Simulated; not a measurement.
**Predicting a coupling of LaNiO3 from a short series in isotropic strain**

How does one exchange coupling of LaNiO3 follow strain? One row of the series is withheld as a test of the fit.

Program: an electronic-structure code. Level of theory: LDA with U = 6 eV on Ni d; plane-wave spin-polarised DFT, collinear, default PAW files, exchange couplings from one run's states. Results are calculated unless marked as measured.

## 1. The structure

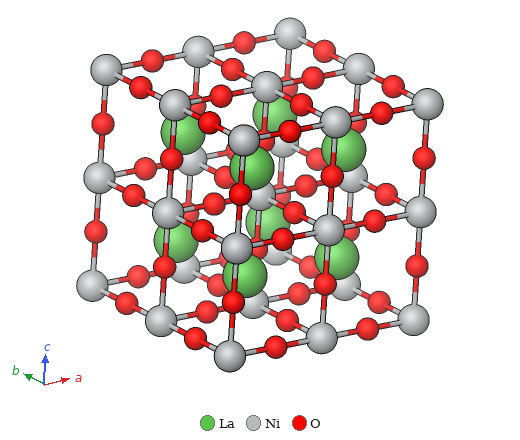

Start, viewed from a free direction; lanthanum green, nickel light grey, oxygen red. 2×2×2 cells are drawn. Some periodic images of atoms are drawn too.

## 2. The reference run

input.yaml

```yaml
crystal:
  lattice:
    - [3.856999, 0.0, 0.0]
    - [0.0, 3.856999, 0.0]
    - [0.0, 0.0, 3.856999]
  atoms:
    - { symbol: La, position: [0.5, 0.5, 0.5] }
    - { symbol: Ni, position: [0.0, 0.0, 0.0], spin: 1.2 }
    - { symbol: O, position: [0.5, 0.0, 0.0] }
    - { symbol: O, position: [0.0, 0.5, 0.0] }
    - { symbol: O, position: [0.0, 0.0, 0.5] }
magnetization:
  spin_polarized: true
kpoints:
  mp_grid: { grid: [8, 8, 8] }
  band_path:
    path:
      - [0.0, 0.0, 0.0]
      - [0.0, 0.5, 0.0]
      - [0.5, 0.5, 0.0]
      - [0.0, 0.0, 0.0]
      - [0.5, 0.5, 0.5]
      - [0.0, 0.5, 0.0]
      - [0.5, 0.5, 0.5]
    npoints: 11
hamiltonian:
  xc: lda
  hubbard:
    sites: [{ species: Ni, l: d, u_eff: 6.0, starting_ns: occupation_matrices }]
    projectors: ortho-atomic
scf:
  occupations: { method: fermi_dirac, width: 0.05 }
  lower_state_search: "off"
output:
  write_bands: true
  eigenstates:
    nscf_kmesh: { grid: [8, 8, 8] }
    top_band: c48
    exchange_couplings: { magnetic: [{ species: Ni }] }
checkpoint:
  read: ground.run
```

Started as:

```
> dft run input.yaml --threads 4 --pin off --max-ram 8192MiB --backend cpu --events-out ev --progress --plain --runs-dir out
```

Numbers of over 12 decimals in the logs are rounded to 6 here.

The log of the run:

```text
[...]
k-point 1 ↑: bands = [... 20 lower, 10.3560, 10.3560, 11.4420, 11.4848, 11.4848, 15.3784, 15.4515, 16.0400, ... 2 higher]
  k-point 2 ↑: bands = [... 20 lower, 10.4476, 10.4476, 11.3618, 11.3618, 11.3898, 15.6612, 15.8605, 16.0240, ... 2 higher]
  k-point 34 ↓: bands = [... 20 lower, 11.5660, 11.5660, 11.5660, 15.9384, 15.9384, 15.9384, 16.1510, 16.3820, ... 2 higher]
Occupation matrices written to <dir>
[key lines of the parts left out:]
SCF converged after 12 iterations
Magnetization: 1.0000 μB (24.0000 up, 23.0000 down)
Free energy (F): -13516.327467 eV
Fermi energy:    12.218043 eV
```

The job ended after 15 s (4 threads of AMD EPYC 9R45, shared host; peak memory 1.3 GiB; 55 s of CPU time).

The state is ferromagnetic, the couplings are taken by the formula for constrained moments, and E = −Σ J_ij e_i·e_j over ordered pairs of unit vectors. The series follows the Ni–Ni pairs at 3.86 Å that are the strongest in this run. The other runs scale the cell and the atoms with it by 1 + ε, without relaxing, and converge the same order anew.

## 3. The series

| strain ε (%) | J (meV) | mean-field temperature (K) | largest moment (μB) | cheapest rotation on the mesh | gap |
| --- | --- | --- | --- | --- | --- |
| -4 | 32.76 | 1077 | 1.07 | not negative | none |
| -2 | ? | ? | ? | ? | ? |
| 0 | 29.84 | 1172 | 1.19 | not negative | none |
| +2 | 27.86 | 1162 | 1.25 | not negative | none |
| +4 | 25.62 | 1129 | 1.32 | not negative | none |

The cheapest rotation is the lowest energy of a small turn of the moments; a negative one marks a state that is not the lowest by its couplings. Wanted: J at strain ε = -2 %.

## 4. The fit

J is a net of several terms, and no law is assured; as a first guess try a power of the distance, |J| ∝ d^(−n), a straight line of ln|J| against ln(1 + ε): ln|J| = a + b ln(1 + ε), with n = −b.

| x = ln(1 + ε) | y = ln\|J\| | x − x̄ | y − ȳ | fit |
| --- | --- | --- | --- | --- |
| -0.04082 | 3.489 | -0.0454 | 0.125 | 3.500 |
| 0 | 3.396 | -0.00455 | 0.0319 | 3.378 |
| 0.01980 | 3.327 | 0.0153 | -0.0367 | 3.318 |
| 0.03922 | 3.243 | 0.0347 | -0.121 | 3.260 |

With x̄ = 0.004550 and ȳ = 3.364, least squares gives b = Σ(x − x̄)(y − ȳ)/Σ(x − x̄)² = -3.008 and a = ȳ − b x̄ = 3.378. At x = -0.02020 the line gives y = 3.438, so J = 31.1 meV.

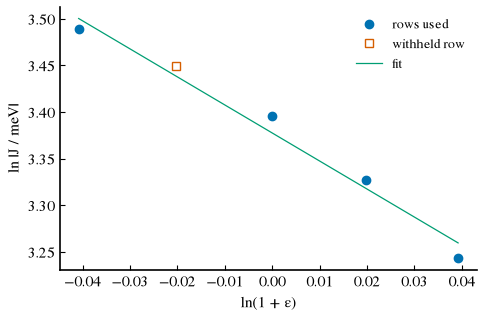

The straight-line fit, with the withheld run beside it.

## 5. What came out

| Item | Value |
| --- | --- |
| J predicted by the fit | 31.1 meV |
| J of the withheld run | 31.5 meV |
| mean-field temperature of the withheld run | 1150 K |
| largest moment of the withheld run | 1.13 μB |
| its cheapest rotation and gap | not negative, none |

What this shows: The fit predicts 31.1 meV, and the withheld run gave 31.5 meV: a miss of 1.1 %. The line holds the rows used within 2 % of J. The mean exponent is n = 3.0; between neighbouring rows it runs from 2.3 to 4.3. In 1 of the 5 runs the program gave no Tyablikov temperature (mean unsettled).

Caveats: Computed site moments are counted inside spheres whose size follows the cell. Atoms were strained with the cell and not relaxed. Temperatures are mean-field values for classical spins, which lie above the model's own transition. Against total energies, these couplings put the other orders at 78 meV («antiferro q=(0,0,1/2) +−», self-consistent 109), 188 meV («antiferro q=(0,1/2,1/2) +−», self-consistent 216) and 351 meV («antiferro q=(1/2,1/2,1/2) +−», self-consistent 362) a magnetic atom above «ferro +» (free energies at a smearing of 0.05 eV; pairs out to 10.9 Å, the last 1 Å of which moves the sums by up to 1.0e-4 meV; q in fractions of the reciprocal vectors of the smallest cell). The cell is a computed entry of a database, at its computed volume; whether it is the phase that this substance takes at low temperature was not checked, so the results belong to this structure alone. The program's own search for lower states was off in the run that this rests on. This state has no gap, for one spin at least. Whether the real crystal is a metal was not checked: correlation or a distortion that this level or cell lacks can open a gap in such compounds, and a U can create order in a metal.

[Logs and program files are shortened in this print: banners, set-up blocks, solver, clock and traceback lines can be left out without a mark of their own.]

[Logs are printed without paths, hosts, clocks, repeated set-up lines and the standing remarks that a program may print on its own settings, such as how far it seeks lower states.]

[Hosts, paths, dates, database ids (printed as entryN), source tags and the programs' standing remarks are cut or masked in the printed files.]

[Where a cell is said to come from a database of computed structures, the database is the Materials Project.]
